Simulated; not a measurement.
# Si: single-point calculation

The run: single-point calculation of Si (P1, 8 atoms in the cell). Method and program: DFT PBE, scalar-relativistic, plane waves, PAW, PAW set soft_1, no spin polarisation.

The structure derives from a Materials Project entry. Figures and captions count atoms from 1; the log counts them from 0 in places.

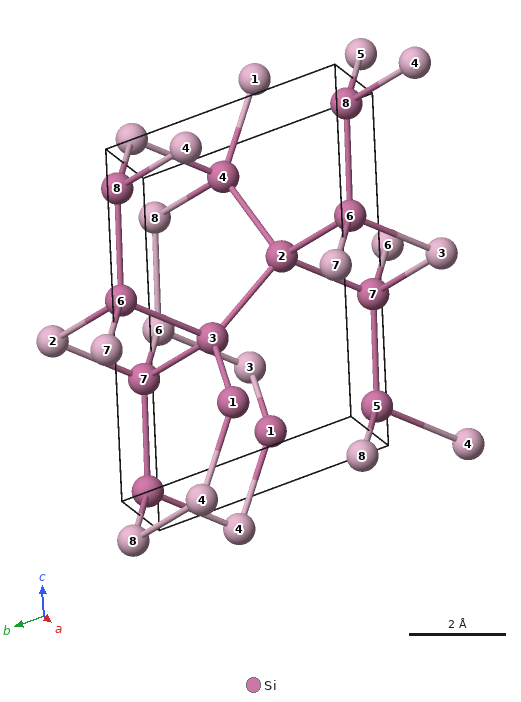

**Figure 1.** The structure (ball-and-stick view of the cell of the calculation, seen at an oblique angle; neighbours outside the cell are drawn fainter; atoms are numbered from 1 in the order of the input). An atom can appear more than once, as a periodic image.

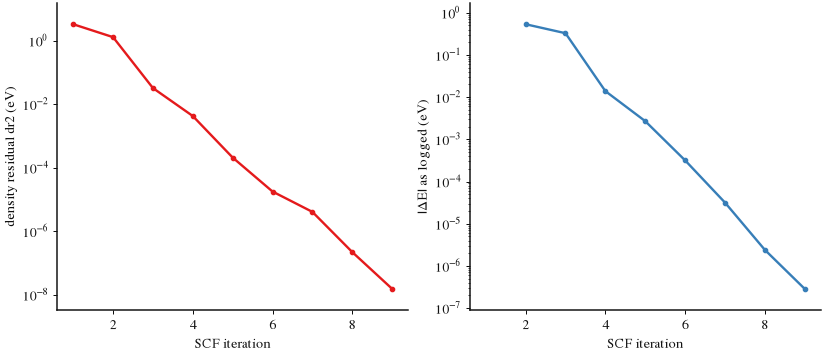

**Figure 2.** Convergence of the self-consistent field: density residual dr2 and size of the energy change against the SCF iteration. The residual falls at every step.

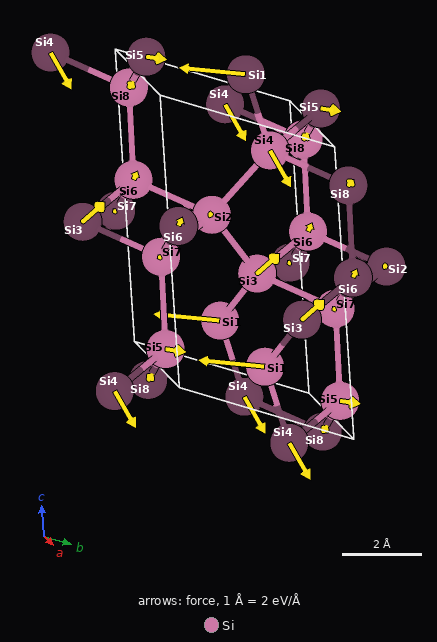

**Figure 3.** Forces on the atoms as yellow arrows (ball-and-stick view of the cell of the calculation, seen slightly off an axis; neighbours outside the cell are drawn fainter; atoms are numbered from 1 in the order of the input). The largest act on Si1 (3.51 eV/Å); Si4 (2.31 eV/Å); Si3 (2.24 eV/Å); Si5 (1.25 eV/Å). The geometry is not a stationary point of this energy.

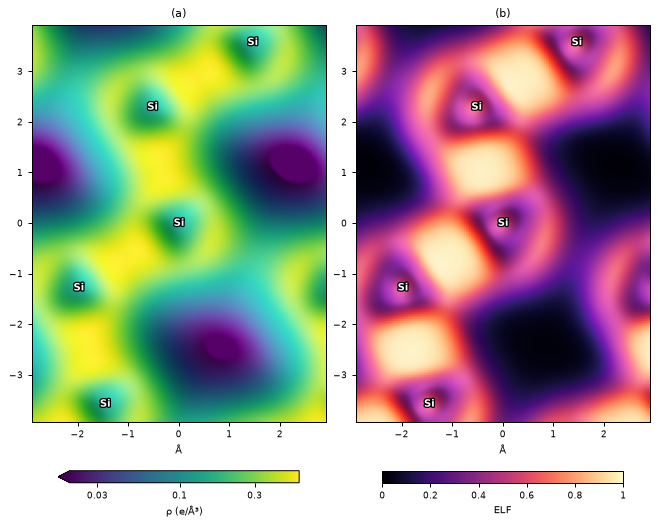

**Figure 4.** (a) valence charge density (pseudo); (b) ELF on the (010) plane of the conventional cell. The section cuts through Si sites. Away from the nuclei the density in this plane falls to 0.01 e/Å³ at its lowest. Core electrons are frozen (PAW), so the fields are smoothed inside the atomic spheres.

The input and output of the run follow.

Input file
```yaml
crystal:
  lattice:
    - [3.3455832253, -3.3455832253, 1.9304179686]
    - [3.3455832253, 3.3455832253, -1.9304179686]
    - [-3.3455832253, 3.3455832253, 5.7912539057]
  atoms:
    - { symbol: Si, position: [0.015327121, 0.5051772808, 0.1632833866] }
    - { symbol: Si, position: [0.5893052538, 0.3572210152, 0.5893052538] }
    - { symbol: Si, position: [0.4106947462, 0.6427789848, 0.4106947462] }
    - { symbol: Si, position: [0.9106947462, 0.6427789848, 0.9106947462] }
    - { symbol: Si, position: [0.7320842385, 0.0, 0.0893052538] }
    - { symbol: Si, position: [0.2320842386, 0.0, 0.5893052538] }
    - { symbol: Si, position: [0.7679157615, 0.0, 0.4106947462] }
    - { symbol: Si, position: [0.2679157614, 0.0, 0.9106947462] }
basis:
  ecutwfc: 420
kpoints:
  mp_grid: { grid: [8, 8, 8] }
hamiltonian:
  xc: pbe
  pseudopotentials: { kind: paw, paw: { folder: soft_1 } }
scf:
  occupations: { method: gaussian, width: 0.05 }
output:
  forces: true
  stress: true
  eigenvalues: true
  write_density: true
  write_potential: true
  elf: true
  volumetric_format: npy
```

Launch command:
```bash
dft run input.yaml --threads 2 --pin off --max-ram 4096MiB --backend cpu --events-out ev --progress --plain --runs-dir out
```

What the program printed
```
Engine: dft, aarch64-unknown-linux-gnu
Pseudopotentials: kind: paw
Pseudopotential: Si, paw, valence charge 4, recommended cutoff 420 eV (normal), [file]
Functional definition: PBE
  parameter kappa = 0.804
  parameter beta = 0.06672455060314922
  exchange = pbe_x(kappa = kappa, mu = beta*pi^2/3)
  correlation = pbe_c(beta = beta)
Crystal: 8 atoms, lattice volume = 172.856 Å³
Basis set: ecut = 420 eV, 3357 PW (Γ), exchange–correlation on 72×72×100 points (8 copies of the dense FFT grid, shifted against one another)
Bands: 24, of which v1, the nominal top of the filled ones, is band 16 counted from 1 (15 counted from 0)
Symmetry: 1 space group operations
Space group: P1 (ITA 1), of the structure as read, at distance tolerance 5.6e-5 Å
k-points: 260 of 512 (time reversal used)
Non-local potential: Si, projectors of the file, l = 0: 2, l = 1: 2, l = 2: 1
PAW form: soft (Blöchl's): semilocal exchange-correlation on the pseudo side does not see the compensation charge
PAW one-centre angular grid: Si, 110 points (default); XC on 64 Gauss nodes
Initial density: superposition of atomic densities (chi_scale 0.1, normalization cell)
Initial wavefunctions: pseudopotential atomic-orbital guess
Functional: x = pbe(κ = 0.804, μ = 0.2195149727645171), c = pbe(β = 0.06672455060314922)
SCF iter   1: F=—  HF=-5084.390165 eV  |F-HF|=—  |Δ(HF+E_count)|=         —  Δρ=4.32e-2  dr2=3.29e0  ethr=3.10e-3  ⟨swp⟩=9.1  Hψ=43321  notcnv=0  defer=23
preconditioner: auto → Kerker (q_TF=auto, 2.060 Å⁻¹)  [metal: Δε(μ)=0.008 eV  Ē_g=7.627 eV  σ=0.050 eV  W_gap=0.09  n_scr=28 (ndim 8)  ℏωp=16.0 eV  f_vac=0.000  D(μ)=1.59/eV (n_scr^D=2)]
SCF iter   2: F=—  HF=-5083.855725 eV  |F-HF|=—  |Δ(HF+E_count)|=   5.34e-1  Δρ=2.60e-2  dr2=1.29e0  ethr=3.10e-3  ⟨swp⟩=1.1  Hψ=8348  notcnv=0  defer=150
SCF iter   3: F=—  HF=-5083.528964 eV  |F-HF|=—  |Δ(HF+E_count)|=   3.27e-1  Δρ=3.43e-3  dr2=3.22e-2  ethr=3.10e-3  ⟨swp⟩=3.2  Hψ=11197  notcnv=0  defer=150
SCF iter   4: F=—  HF=-5083.542882 eV  |F-HF|=—  |Δ(HF+E_count)|=   1.39e-2  Δρ=9.78e-4  dr2=4.24e-3  ethr=1.00e-4  ⟨swp⟩=2.8  Hψ=12012  notcnv=0  defer=628
SCF iter   5: F=—  HF=-5083.545581 eV  |F-HF|=—  |Δ(HF+E_count)|=   2.70e-3  Δρ=2.58e-4  dr2=2.09e-4  ethr=1.32e-5  ⟨swp⟩=2.7  Hψ=9628  notcnv=0  defer=628
SCF iter   6: F=—  HF=-5083.545899 eV  |F-HF|=—  |Δ(HF+E_count)|=   3.18e-4  Δρ=6.56e-5  dr2=1.78e-5  ethr=6.52e-7  ⟨swp⟩=2.0  Hψ=9782  notcnv=0  defer=628
SCF iter   7: F=—  HF=-5083.545867 eV  |F-HF|=—  |Δ(HF+E_count)|=   3.18e-5  Δρ=2.77e-5  dr2=4.07e-6  ethr=5.56e-8  ⟨swp⟩=2.3  Hψ=9276  notcnv=0  defer=628
SCF iter   8: F=—  HF=-5083.545869 eV  |F-HF|=—  |Δ(HF+E_count)|=   2.41e-6  Δρ=7.75e-6  dr2=2.21e-7  ethr=1.27e-8  ⟨swp⟩=2.0  Hψ=9499  notcnv=0  defer=628
SCF iter   9: F=-5083.545870 eV  HF=-5083.545870 eV  |F-HF|=2.22e-8  |Δ(HF+E_count)|=   2.87e-7  Δρ=2.26e-6  dr2=1.54e-8  ethr=3.13e-10  ⟨swp⟩=18.7  Hψ=55916  notcnv=0
SCF 1 converged in 9 iterations: F = -5083.545870 eV  dr2 = 1.54e-8
  greatest PAW one-centre occupation: 0.657 electrons in one spin orbital (limit 2), on the Si atom at site 0 (counted from 0), in its partial waves of l = 0
SCF converged after 9 iterations
Free energy (F): -5083.545870 eV
Harris-Foulkes:  -5083.545870 eV  (|F-HF|=2.22e-8)
Internal energy: -5083.543749 eV  (E = F + TS)
E sigma→0 (E₀):  -5083.544809 eV
Entropy (-TS):   -0.002120 eV (-0.265 meV/atom)
Fermi energy:    5.739334 eV
--- Per-component energies (eV) ---
  E_band       = 15.067175
  E_kinetic    = 321.301450
  E_local      = -258.796214  (includes V_loc(G=0)·N_el)
  E_nonlocal   = 182.398593
  E_hartree    = 80.377272
  E_xc         = -449.350275
  E_vxc        = -378.722060  (∫ρ·V_xc dr)
  E_paw        = -4091.658488  (= ΣΔE_a)
  E_vpaw       = -11.869210  (= ΣTr[D̂ρ^β])
  E_aug_tail   = 0.000308  (compensation charges beyond the density's cutoff)
  E_ewald      = -867.816397
  E_smearing   = -0.002120  (= −TS)
  E_closure    = 0.000000  (closes the sum)
  Σ components = -5083.545870   (vs F -5083.545870, Δ=0.00e0)
--- Forces (eV/Å), atoms counted from 1 ---
  atom   1  Si    -3.04904129    -1.73042072    -0.02272447
  atom   2  Si    -0.29054198     0.02598140    -0.09571908
  atom   3  Si     1.23937185    -0.03082362     1.86367239
  atom   4  Si     1.48117752     0.06220841    -1.76872502
  atom   5  Si     0.79079867     0.90804313    -0.34852504
  atom   6  Si    -0.02934609     0.40358947     0.36856016
  atom   7  Si    -0.11272315    -0.22784562    -0.04895710
  atom   8  Si    -0.02968302     0.58927857     0.05242101
  max |Σ_I F_I| component: 1.25e-5 eV/Å
--- Stress (GPa, compression-positive) ---
       -0.371178      -0.239462       0.095429
       -0.239462      -1.419608      -0.048660
        0.095429      -0.048660       6.072000
  P = ⅓ Tr σ = 1.4271 GPa (14.271 kbar)
--- Band table (eV; the first three rows and the last of 260) ---
  k-point 0: bands = ["-6.4238", "-4.2454", "-3.0014", "-2.3358", "-1.8694", "-0.8406", "0.0802", "0.7980", "1.3223", "2.0544", "2.7708", "2.9831", "3.7724", "4.1823", "4.3198", "5.1492", "5.9277", "6.8107", "6.9669", "7.4728", "7.5744", "7.8953", "8.2729", "8.7078"]
  k-point 1: bands = ["-6.3829", "-4.4678", "-2.7968", "-2.2981", "-1.9003", "-0.7261", "0.0291", "0.8469", "1.3525", "2.0801", "2.7470", "2.8906", "3.7113", "3.9067", "4.1751", "5.2277", "5.8343", "6.7737", "7.1044", "7.5503", "7.6341", "8.1362", "8.2890", "8.6881"]
  k-point 2: bands = ["-6.2635", "-4.8786", "-2.6242", "-2.0668", "-1.8768", "-0.4520", "-0.1164", "0.9520", "1.4490", "2.1417", "2.4367", "2.8811", "3.3354", "3.6681", "3.8738", "5.2427", "5.6888", "6.6642", "7.2604", "7.5528", "7.7802", "8.2409", "8.8067", "8.8840"]
  k-point 259: bands = ["-4.7843", "-4.3835", "-4.1341", "-3.0302", "-2.6007", "-1.6104", "-0.8455", "0.7489", "1.5058", "2.1841", "2.3370", "3.4509", "4.4536", "4.9898", "5.2035", "5.6819", "6.1831", "6.9093", "7.7799", "8.4482", "8.6993", "9.0136", "9.1786", "9.4143"]
```

Results in brief

```json
{"quantity": "outcome", "value": "converged"}
{"quantity": "space group (tolerance 0.01 Å)", "value": "P1 (1)"}
{"quantity": "electrons treated", "value": "32"}
{"quantity": "free energy", "value": "−5083.5459 eV"}
{"quantity": "Fermi energy", "value": "5.739 eV"}
{"quantity": "gap on the k-point mesh", "value": "none (metallic)"}
{"quantity": "pressure", "value": "1.43 GPa"}
{"quantity": "largest force (length of the vector)", "value": "3.506 eV/Å"}
{"quantity": "hardware", "value": "2 threads of Arm Neoverse N1, 98 GiB of memory available, shared host"}
{"quantity": "wall time", "value": "2.2 min (CPU time 4.4 min)"}
{"quantity": "peak memory", "value": "1 GiB"}
```
